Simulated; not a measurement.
# Dielectric function of BaTe

BaTe in the cubic space group Fm3̄m; a = 6.820 Å. The program computed the response with PBE, from independent transitions between the bands, on a mesh of 4 × 4 × 4 k-points, with Gaussian lines of 0.25 eV full width.

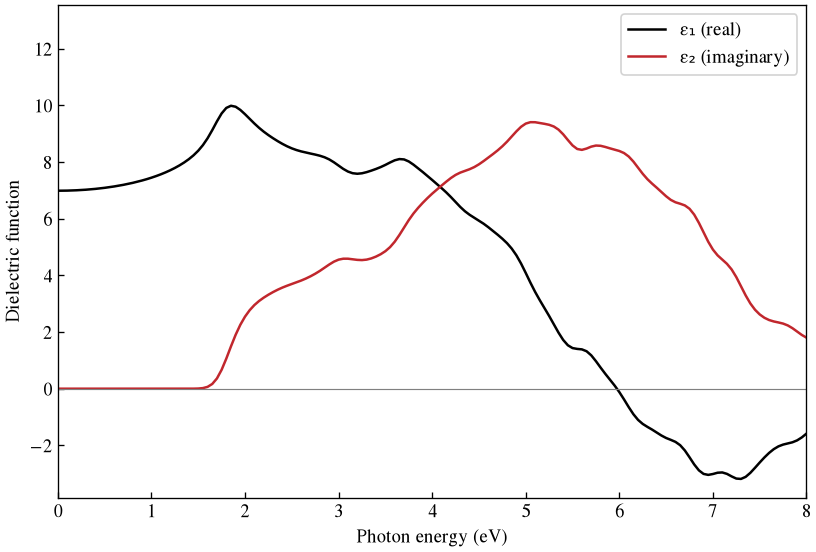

**What refractive index does the plot give for light well below the gap?** √6.99 = 2.64.

**At which photon energy is ε₂ largest?** At 5.0 eV.

Small bumps, above all near the onset, can be left over from the k-mesh. The attraction between electron and hole is left out; it would move strength to lower energies. Local fields are left out too. The smallest gap of all, 1.43 eV on the mesh, is indirect; the weak absorption that sets in there needs phonons and is missing here. Two errors of the gap work against each other: PBE as a rule makes it too small, and leaving out spin–orbit coupling, which is sizeable for Te, as a rule makes it too large.

Measured cost: 3 s on 4 threads of Arm Neoverse V2, shared host (SCF and optical response, PBE, BaTe, 2 atoms, k-mesh 6×6×6, cutoff 420 eV, dense mesh 4×4×4).
